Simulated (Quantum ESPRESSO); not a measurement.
# The K absorption edge of K with and without a core hole

K in the cubic space group Pm3̄m, a = 4.310 Å. The absorbing K atom has six K at 4.31 Å as nearest neighbours. The potassium K edge was computed with PBEsol in Quantum ESPRESSO's XSpectra, from dipole transitions into the empty bands. Each line is drawn as a Lorentzian of 0.4 eV half width that widens to 1.75 eV at 25 eV.

Both curves are for the same site and scaled to the same mean over the first 20 eV, so a change of the whole doesn't show. Each counts energy from its own Fermi level.

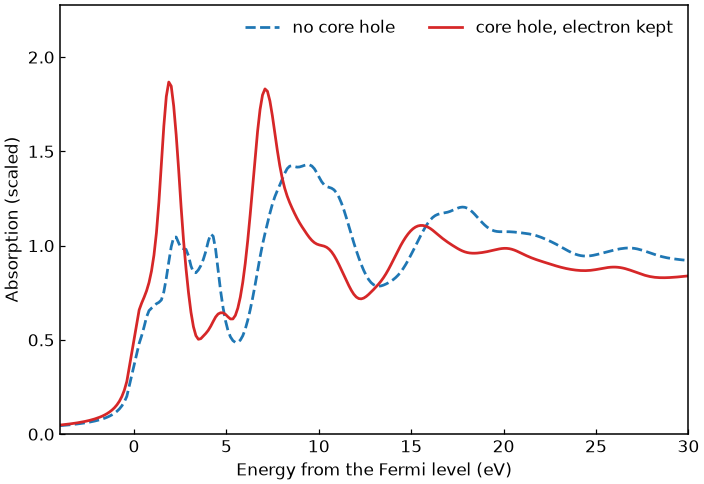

With the hole, the first 6 eV of the scaled curve hold 15 % more weight than without it. Point by point the curves differ by up to 51 % of the greatest height. With holes 6.1 Å apart the shape may not be converged with the size of the cell. This is not the usual form of K, which has the space group Im3̄m.

What the underlying runs cost (PBEsol, K, cutoff 45 Ry), all on 4 MPI ranks of Intel Xeon 6975P-C (Granite Rapids), shared host:

| program | run | atoms | k-mesh | core hole | wall time |
| --- | --- | --- | --- | --- | --- |
| Quantum ESPRESSO's pw.x | SCF | 1 | 6×6×6 | – | 3.3 s |
| Quantum ESPRESSO's xspectra.x | absorption spectrum | 1 | 7×7×7 | – | 17 s |
| Quantum ESPRESSO's pw.x | SCF | 2 | 6×6×6 | XCH | 11 s |
| Quantum ESPRESSO's xspectra.x | absorption spectrum | 2 | 7×7×7 | XCH | 72 s |

Each time is that of one step. Some steps read the files of earlier runs, which need not all be listed here.

[This study's Quantum ESPRESSO runs used version 7.5.]
